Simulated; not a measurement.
## Geometry relaxation, with input and output: Si$_{4}$C$_{5}$ (part 1 of 4)

- system: Si$_{4}$C$_{5}$ (slab, 9 atoms in the cell)
- method: DFT PBE, scalar-relativistic, plane waves, PAW, PAW set soft_1, spin-polarised

The structure derives from an entry of the Crystallography Open Database. The input holds or restrains some coordinates. Forces given for the steps count only the free coordinates.

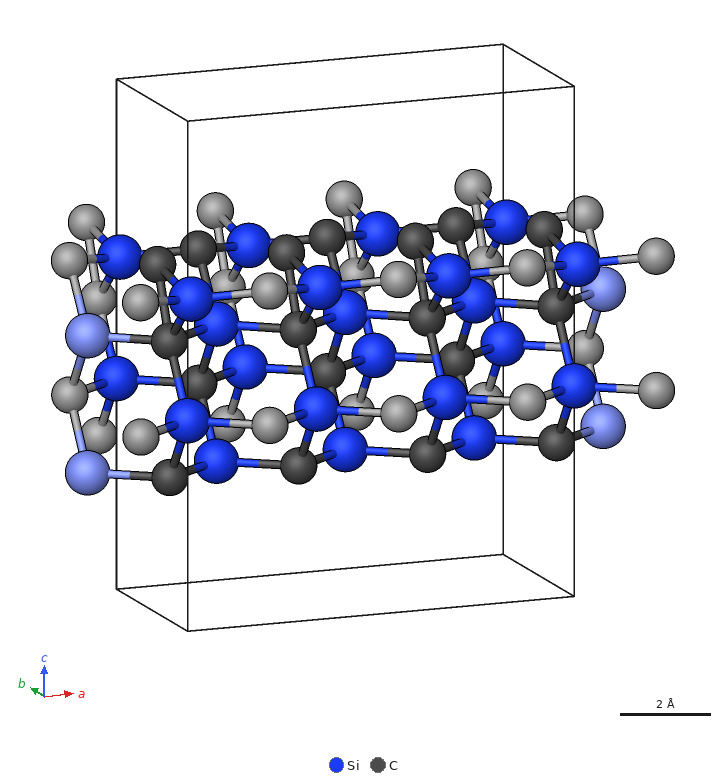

**Figure 1.** The starting structure (ball-and-stick view of the 3 × 1 repeat of the cell, with the vacuum cut short, seen slightly off an axis; neighbours outside the cell are drawn fainter). An atom can appear more than once, as a periodic image.

### Summary

| quantity | value |
| --- | --- |
| outcome | converged under the restraints of the input |
| electrons treated | 36 |
| free energy | −3788.1745 eV |
| work function, top face | 4.76 eV |
| work function, bottom face | 4.62 eV |
| Fermi energy | 0.409 eV |
| gap on the k-point mesh | none (metallic) |
| net moment of the cell | 0.00 μB |
| integrated absolute moment | 0.00 μB |
| final volume | 273.05 Å³ |
| work function (upper face) | 4.76 eV |
| largest force (length of the vector) at the end, held atoms and coordinates included | 3.493 eV/Å |
| hardware | 2 threads of AMD EPYC (Zen 5), 32 GiB of memory available, shared host |
| wall time | 50 s (CPU time 98 s) |
| peak memory | 0.68 GiB |

### Remarks

The program warns: some starting moments were not kept; the exchange-correlation potential is rough where the density is thin.

### The input
```yaml
crystal:
  lattice:
    - [3.0967389835, 0.0, 0.0]
    - [0.0, 4.3794502696, 0.0]
    - [0.0, 0.0, 20.1332068409]
  atoms:
    - { symbol: Si, position: [0.5, 0.5, 0.1986767449] }
    - { symbol: C, position: [0.0, 0.25, 0.1986767449] }
    - { symbol: Si, position: [0.0, 0.0, 0.2755829975] }
    - { symbol: C, position: [0.5, 0.75, 0.2755829975] }
    - { symbol: Si, position: [0.5, 0.4971399929, 0.3554907356] }
    - { symbol: C, position: [0.0, 0.2559423736, 0.3541649052] }
    - { symbol: Si, position: [0.0, 0.9498903522, 0.4168952508] }
    - { symbol: C, position: [0.5, 0.7547379257, 0.4288043583] }
    - { symbol: C, position: [1.0, 1.4214045924, 0.4337745262], spin: 2.0 }
basis:
  ecutwfc: 420
kpoints:
  mp_grid: { grid: [9, 6, 1] }
hamiltonian:
  xc: pbe
  pseudopotentials: { kind: paw, paw: { folder: soft_1 } }
scf:
  occupations: { method: gaussian, width: 0.05 }
output:
  forces: true
  eigenvalues: true
  populations: true
  write_density: true
  write_potential: true
  elf: true
  volumetric_format: npy
magnetization:
  spin_polarized: true
relax:
  adjacent_minimum: "off"
  f_tol: 0.025
  max_steps: 16
  constraints: [{ sites: [0, 1, 2, 3, 4, 5, 6, 7] }, { sites: [8], fix: xy }]
efield:
  axis: 3
  dipole_correction: true
  ramp_width: 0.04
```

Command:
```bash
dft run input.yaml --threads 2 --pin off --max-ram 6144MiB --backend cpu --events-out ev --progress --plain --runs-dir out
```

### The program's output
```
Engine: dft, x86_64-unknown-linux-gnu
Pseudopotentials: kind: paw
Pseudopotential: Si, paw, valence charge 4, recommended cutoff 420 eV (normal), [file]
Pseudopotential: C, paw, valence charge 4, recommended cutoff 420 eV (normal), [file]
Functional definition: PBE
  parameter kappa = 0.804
  parameter beta = 0.06672455060314922
  exchange = pbe_x(kappa = kappa, mu = beta*pi^2/3)
  correlation = pbe_c(beta = beta)
Crystal: 9 atoms, lattice volume = 273.047 Å³
Basis set: ecut = 420 eV, 5299 PW (Γ), exchange–correlation on 48×60×270 points (8 copies of the dense FFT grid, shifted against one another)
Bands: 28, of which v1, the nominal top of the filled ones, is band 18 counted from 1 (17 counted from 0)
Symmetry: 2 space group operations
k-points: 20 of 54 (time reversal used)
Non-local potential: Si, projectors of the file, l = 0: 2, l = 1: 2, l = 2: 1
Non-local potential: C, projectors of the file, l = 0: 2, l = 1: 2, l = 2: 1
PAW form: soft (Blöchl's): semilocal exchange-correlation on the pseudo side does not see the compensation charge
PAW one-centre angular grid: Si, 110 points (default); XC on 64 Gauss nodes
PAW one-centre angular grid: C, 110 points (default); XC on 64 Gauss nodes
Initial density: superposition of atomic densities (neutral atoms: chi_scale 0, normalization atom)
Starting moments: Σ|m| = 2 μB on 1 of 9 sites
Initial wavefunctions: pseudopotential atomic-orbital guess
Functional: x = pbe(κ = 0.804, μ = 0.2195149727645171), c = pbe(β = 0.06672455060314922)
```
